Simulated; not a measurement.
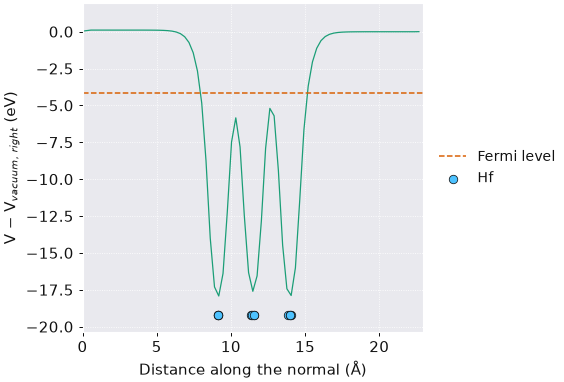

Plane-averaged electrostatic potential energy of an electron across the slab; circles at the bottom mark the heights of the atoms.

System: a (110) slab cut from Hf (Im-3m), 12 atoms in the cell, the slab at its places in the relaxed adsorbed structure.

Level of theory: DFT PBE+D3(BJ), scalar-relativistic, plane waves, PAW, no spin polarisation, 3×3×1 k mesh, 420 eV cutoff, Gaussian smearing of 0.1 eV.

Read off the work function of each face.

Answer. The work function is 4.15 eV at the right face and 4.26 eV at the left.

Do the two faces differ, and what does that say about the slab's dipole?

Answer. The vacuum levels differ by 0.11 eV, so the slab carries a dipole along its normal.

How thick are slab and vacuum?

Answer. The outermost atoms are 4.9 Å apart, which leaves 18.1 Å of vacuum in a cell 23.0 Å high.

The atoms aren't at rest in this cell (largest force 0.6 eV/Å), so the relaxed material can differ. Spin-orbit coupling is left out, which matters for Hf.

Run time: the PBE+D3(BJ) single point behind this (12 atoms in its input) took 12 s of wall time on 4 threads of Intel Xeon 6975P-C (Granite Rapids), with a peak memory of 2.8 GiB. The host was shared, and the program was a development build.
